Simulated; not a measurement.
```
Ba Zn As F
1.0
     4.29923    0.00000    0.00000
     0.00000    4.29923    0.00000
     0.00000    0.00000    9.62169
Ba Zn As F
2 2 2 2
Cartesian
  0.0000 2.1496 8.0388
  2.1496 0.0000 1.5829
  2.1496 2.1496 4.8108
  0.0000 0.0000 4.8108
  0.0000 2.1496 3.3040
  2.1496 0.0000 6.3177
  2.1496 2.1496 0.0000
  0.0000 0.0000 0.0000
```

Space group P4/nmm; a structure from a database of computed crystals, not necessarily the ambient phase.

Method: DFT PBEsol, plane waves, PAW.

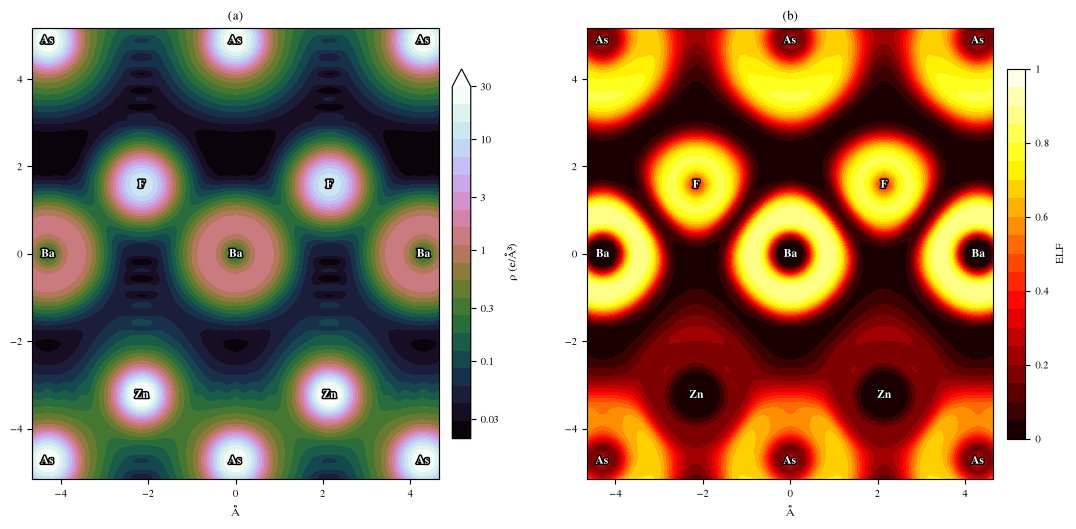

BaZnAsF. (a) valence pseudo-density; (b) ELF on the (100) plane of the conventional cell.

In a PAW calculation such maps are meaningful between the atoms, not at the nuclei.

### What do the fields say about this system?

- Atoms in the plane: Ba, Zn, As and F.
- Zn–As (2.63 Å): the density is about 0.33 e/Å³ at the midpoint; the ELF is about 0.55 at the midpoint.
- Ba–F (2.67 Å): ρ is about 0.25 e/Å³ halfway, with its minimum of 0.21 e/Å³ about 1.5 Å from Ba; the ELF is about 0.15 at the midpoint; a largely ionic contact.
- Between the atoms the lowest density in this plane is 0.01 e/Å³.
- The features right at Ba lie inside the PAW spheres, where the map follows smoothed inner orbitals and isn't to be read closely.

The run behind this (8 atoms in its input) took 8.9 s (wall time) on one thread of Arm Neoverse V2. The host was shared, so the time is rough. The program was a development build.
